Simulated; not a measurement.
Single-point calculation of Si

Si (C2, 8 atoms in the cell), computed with DFT PBE, scalar-relativistic, plane waves, PAW, PAW set soft_1, no spin polarisation.

The structure derives from a Materials Project entry. Figures and captions count atoms from 1; the log counts them from 0 in places.

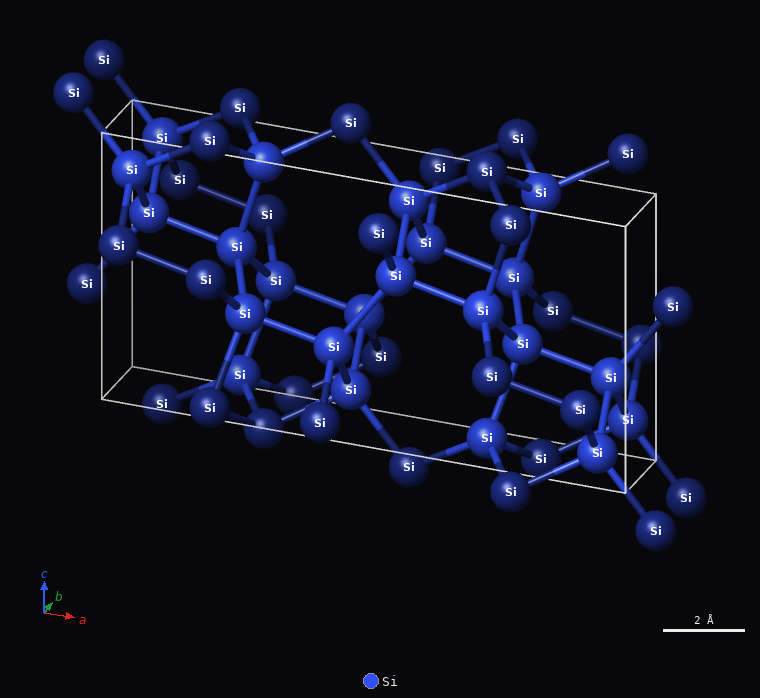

**Figure 1.** The input geometry (ball-and-stick view of the cell 2 times as large as that of the calculation, set on its symmetry axes, seen slightly off an axis; neighbours outside the cell are drawn fainter). An atom can appear more than once, as a periodic image.

**Input file**
```yaml
crystal:
  lattice:
    - [6.7232070573, -1.8657693678, -0.0914173985]
    - [6.7232070573, 1.8657693678, -0.0914173985]
    - [-0.8088176746, 0.0, 6.7619220352]
  atoms:
    - { symbol: Si, position: [0.0169230152, 0.0944013178, 0.8741221558] }
    - { symbol: Si, position: [0.9055986822, 0.9830769848, 0.1258778442] }
    - { symbol: Si, position: [0.5163120269, 0.6021485445, 0.6536328742] }
    - { symbol: Si, position: [0.3978514555, 0.4836879731, 0.3463671258] }
    - { symbol: Si, position: [0.321197942, 0.1045891762, 0.0570686657] }
    - { symbol: Si, position: [0.8954108238, 0.678802058, 0.9429313343] }
    - { symbol: Si, position: [0.7003787968, 0.7536727424, 0.5855965457] }
    - { symbol: Si, position: [0.2463272576, 0.2996212032, 0.4144034543] }
basis:
  ecutwfc: 420
kpoints:
  mp_grid: { grid: [10, 10, 6] }
hamiltonian:
  xc: pbe
  pseudopotentials: { kind: paw, paw: { folder: soft_1 } }
scf:
  occupations: { method: gaussian, width: 0.03 }
output:
  forces: true
  stress: true
  eigenvalues: true
  write_density: true
  write_potential: true
  elf: true
  volumetric_format: npy
```

Launched with:
```bash
dft run input.yaml --threads 4 --pin off --max-ram 8192MiB --backend cpu --events-out ev --progress --plain --runs-dir out
```

**Output**
```
Engine: dft, aarch64-unknown-linux-gnu
Pseudopotentials: kind: paw
Pseudopotential: Si, paw, valence charge 4, recommended cutoff 420 eV (normal), [file]
Functional definition: PBE
  parameter kappa = 0.804
  parameter beta = 0.06672455060314922
  exchange = pbe_x(kappa = kappa, mu = beta*pi^2/3)
  correlation = pbe_c(beta = beta)
Crystal: 8 atoms, lattice volume = 169.367 Å³
Basis set: ecut = 420 eV, 3327 PW (Γ), exchange–correlation on 96×96×96 points (8 copies of the dense FFT grid, shifted against one another)
Bands: 24, of which v1, the nominal top of the filled ones, is band 16 counted from 1 (15 counted from 0)
Symmetry: 2 space group operations
Space group: C2 (ITA 5), of the structure as read, at distance tolerance 5.5e-5 Å
k-points: 172 of 600 (time reversal used)
Non-local potential: Si, projectors of the file, l = 0: 2, l = 1: 2, l = 2: 1
PAW form: soft (Blöchl's): semilocal exchange-correlation on the pseudo side does not see the compensation charge
PAW one-centre angular grid: Si, 110 points (default); XC on 64 Gauss nodes
Initial density: superposition of atomic densities (chi_scale 0.1, normalization cell)
Initial wavefunctions: pseudopotential atomic-orbital guess
Functional: x = pbe(κ = 0.804, μ = 0.2195149727645171), c = pbe(β = 0.06672455060314922)
SCF iter   1: F=—  HF=-5086.004870 eV  |F-HF|=—  |Δ(HF+E_count)|=         —  Δρ=4.32e-2  dr2=3.47e0  ethr=3.10e-3  ⟨swp⟩=8.7  Hψ=27239  notcnv=0
preconditioner: auto → Resta (q_TF=auto, 2.067 Å⁻¹)  ε∞=5.3  [insulator: Δε(μ)=0.428 eV  Ē_g=7.757 eV  σ=0.030 eV  W_gap=1.00  n_scr=28 (ndim 8)  ℏωp=16.1 eV  f_vac=0.000  D(μ)=0.00/eV (n_scr^D=0)  ε∞_Penn≈5.3]
SCF iter   2: F=—  HF=-5085.419225 eV  |F-HF|=—  |Δ(HF+E_count)|=   5.86e-1  Δρ=2.46e-2  dr2=1.12e0  ethr=3.10e-3  ⟨swp⟩=2.3  Hψ=6495  notcnv=0  defer=453
SCF iter   3: F=—  HF=-5085.171657 eV  |F-HF|=—  |Δ(HF+E_count)|=   2.48e-1  Δρ=2.51e-3  dr2=1.60e-2  ethr=3.10e-3  ⟨swp⟩=3.0  Hψ=7188  notcnv=0  defer=453
SCF iter   4: F=—  HF=-5085.180728 eV  |F-HF|=—  |Δ(HF+E_count)|=   9.07e-3  Δρ=7.01e-4  dr2=2.10e-3  ethr=5.00e-5  ⟨swp⟩=2.3  Hψ=6363  notcnv=0  defer=479
SCF iter   5: F=—  HF=-5085.182490 eV  |F-HF|=—  |Δ(HF+E_count)|=   1.76e-3  Δρ=2.25e-4  dr2=1.74e-4  ethr=6.58e-6  ⟨swp⟩=2.4  Hψ=6424  notcnv=0  defer=479
SCF iter   6: F=—  HF=-5085.182738 eV  |F-HF|=—  |Δ(HF+E_count)|=   2.47e-4  Δρ=6.87e-5  dr2=1.55e-5  ethr=5.43e-7  ⟨swp⟩=2.0  Hψ=6325  notcnv=0  defer=479
SCF iter   7: F=—  HF=-5085.182715 eV  |F-HF|=—  |Δ(HF+E_count)|=   2.27e-5  Δρ=1.66e-5  dr2=7.23e-7  ethr=4.85e-8  ⟨swp⟩=2.1  Hψ=6264  notcnv=0  defer=479
SCF iter   8: F=-5085.182716 eV  HF=-5085.182716 eV  |F-HF|=2.75e-8  |Δ(HF+E_count)|=   1.55e-6  Δρ=3.65e-6  dr2=3.60e-8  ethr=3.13e-10  ⟨swp⟩=18.4  Hψ=39881  notcnv=0
SCF 1 converged in 8 iterations: F = -5085.182716 eV  dr2 = 3.60e-8
  greatest PAW one-centre occupation: 0.634 electrons in one spin orbital (limit 2), on the Si atom at site 5 (counted from 0), in its partial waves of l = 0
```

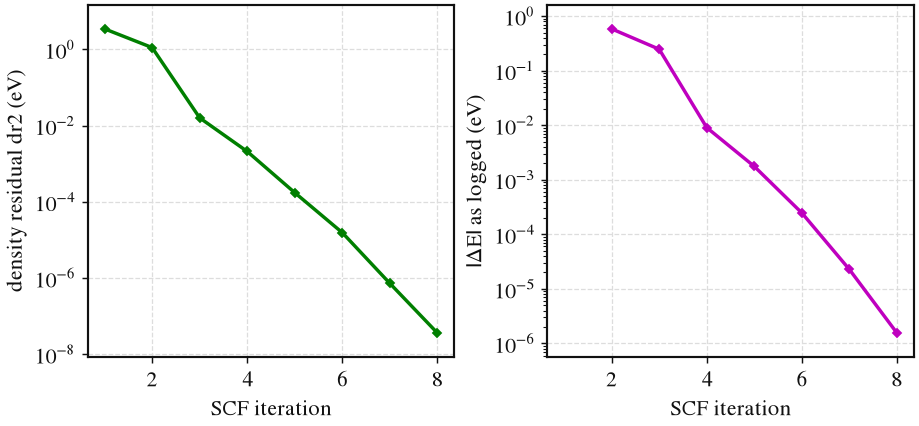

**Figure 2.** Convergence of the self-consistent field: density residual dr2 and size of the energy change against the SCF iteration. The residual falls at every step.

```
SCF converged after 8 iterations
Free energy (F): -5085.182716 eV
Harris-Foulkes:  -5085.182716 eV  (|F-HF|=2.75e-8)
Internal energy: -5085.182716 eV  (E = F + TS)
E sigma→0 (E₀):  -5085.182716 eV
Fermi energy:    6.151349 eV
--- Per-component energies (eV) ---
  E_band       = 22.363475
  E_kinetic    = 320.666472
  E_local      = -256.212410  (includes V_loc(G=0)·N_el)
  E_nonlocal   = 180.702635
  E_hartree    = 84.022797
  E_xc         = -449.228525
  E_vxc        = -378.756590  (∫ρ·V_xc dr)
  E_paw        = -4091.795383  (= ΣΔE_a)
  E_vpaw       = -12.082017  (= ΣTr[D̂ρ^β])
  E_aug_tail   = 0.000302  (compensation charges beyond the density's cutoff)
  E_ewald      = -873.338605
  E_smearing   = -0.000000  (= −TS)
  E_closure    = -0.000000  (closes the sum)
  Σ components = -5085.182716   (vs F -5085.182716, Δ=0.00e0)
--- Forces (eV/Å), atoms counted from 1 ---
  atom   1  Si    -0.07924492    -0.16650818     0.08556395
  atom   2  Si     0.07924492    -0.16650818    -0.08556395
  atom   3  Si    -0.51075114    -0.12017783     0.06911511
  atom   4  Si     0.51075114    -0.12017783    -0.06911511
  atom   5  Si    -0.48168418     0.58077122     0.73751179
  atom   6  Si     0.48168418     0.58077122    -0.73751179
  atom   7  Si     0.31965848    -0.29408149     0.83306534
  atom   8  Si    -0.31965848    -0.29408149    -0.83306534
  max |Σ_I F_I| component: 7.43e-6 eV/Å
--- Stress (GPa, compression-positive) ---
        3.002800      -0.000000      -0.016032
       -0.000000       3.966682       0.000000
       -0.016032       0.000000      -9.659190
  P = ⅓ Tr σ = -0.8966 GPa (-8.966 kbar)
--- Band table (eV; the first three rows and the last of 172) ---
  k-point 0: bands = ["-6.2419", "-3.9256", "-3.8724", "-3.6618", "-1.2711", "-0.9366", "0.5672", "1.2805", "2.4062", "3.6373", "4.1021", "4.6863", "4.7399", "5.0934", "5.5897", "6.0457", "7.0022", "7.5670", "7.6303", "7.7699", "8.2268", "8.4158", "8.8090", "9.0821"]
  k-point 1: bands = ["-6.1697", "-4.4753", "-3.7332", "-3.3007", "-1.4424", "-0.7382", "0.8291", "0.9840", "2.9031", "3.6831", "4.0239", "4.2826", "4.4633", "4.7309", "5.4477", "5.9411", "7.4286", "7.6907", "7.9501", "8.0244", "8.2656", "8.3753", "8.6793", "8.9696"]
  k-point 2: bands = ["-5.9608", "-5.0428", "-3.6193", "-3.0780", "-1.4642", "-0.6684", "0.8819", "1.5205", "2.9586", "3.4341", "3.7538", "3.9752", "4.2269", "4.7151", "5.1914", "5.7503", "7.3603", "7.5260", "7.9181", "8.2209", "8.4861", "8.9534", "9.0841", "9.3228"]
  k-point 171: bands = ["-5.5467", "-5.1188", "-4.2709", "-3.7842", "-0.0697", "0.1212", "1.4910", "1.5735", "2.0685", "3.0512", "3.7585", "3.8068", "4.0191", "4.1310", "5.0759", "5.2520", "6.9461", "6.9949", "7.5690", "8.0796", "8.8149", "9.0238", "9.2569", "9.4705"]
```

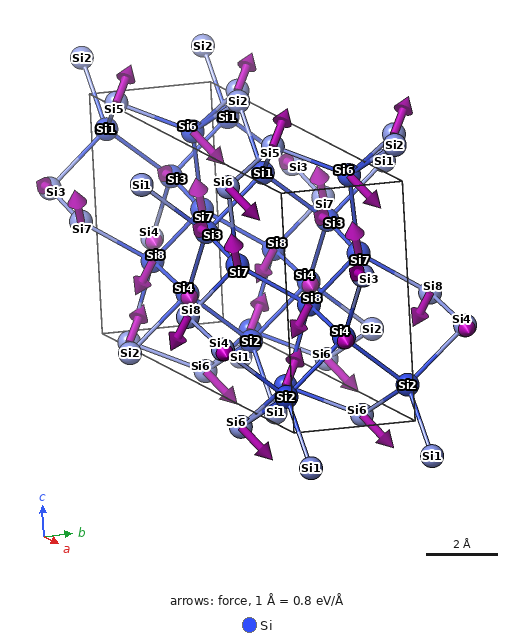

**Figure 3.** Forces on the atoms as pink arrows (ball-and-stick view of the cell 2 times as large as that of the calculation, set on its symmetry axes, seen slightly off an axis; neighbours outside the cell are drawn fainter; atoms are numbered from 1 in the order of the input). The largest act on Si5, Si6 (1.06 eV/Å); Si7, Si8 (0.94 eV/Å); Si3, Si4 (0.53 eV/Å). The geometry is not a stationary point of this energy.

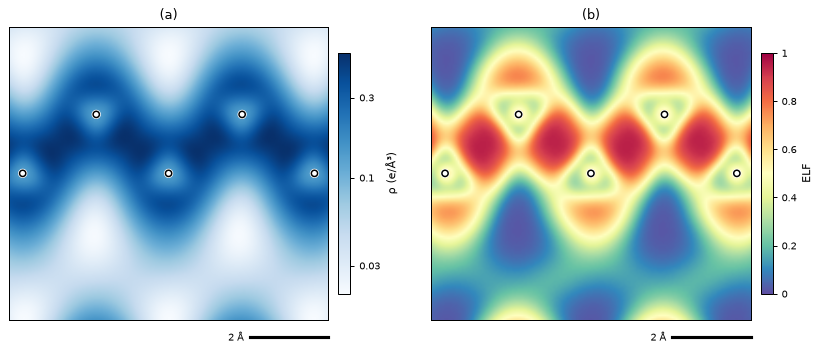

**Figure 4.** (a) valence pseudo-density; (b) ELF on the (100) plane of the conventional cell. Circles mark the nuclei in the plane (Si). The section cuts through Si sites. Away from the nuclei the density in this plane falls to 0.02 e/Å³ at its lowest. In a PAW calculation such maps are meaningful between the atoms, not at the nuclei.

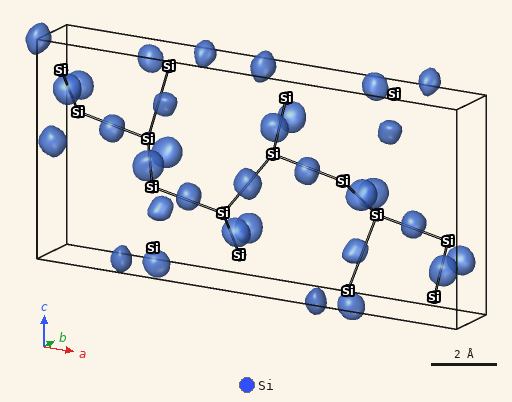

**Figure 5.** Isosurface of the ELF at 0.9 (blue), seen slightly off an axis. Only the valence region is drawn (cores and ρ < 0.01 e/Å³ removed). Sticks mark near contacts. The outline is the cell set on symmetry axes. Profiles from the grid: Si–Si (2.30 Å): the ELF peaks at about 0.95 between the atoms (localised, shared-pair bonding). Si–Si (2.36 Å): the ELF peaks at about 0.95 between the atoms, which marks a covalent bond.

**Key numbers**

- outcome: converged
- space group (tolerance 0.01 Å): C2 (5)
- electrons treated: 32
- free energy: −5085.1827 eV
- Fermi energy: 6.151 eV
- gap on the k-point mesh: 0.21 eV
- pressure: −0.90 GPa
- largest force (length of the vector): 1.055 eV/Å
- hardware: 4 threads of Arm Neoverse V1, 24 GiB of memory available, shared host
- wall time: 24 s (CPU time 94 s)
- peak memory: 0.85 GiB
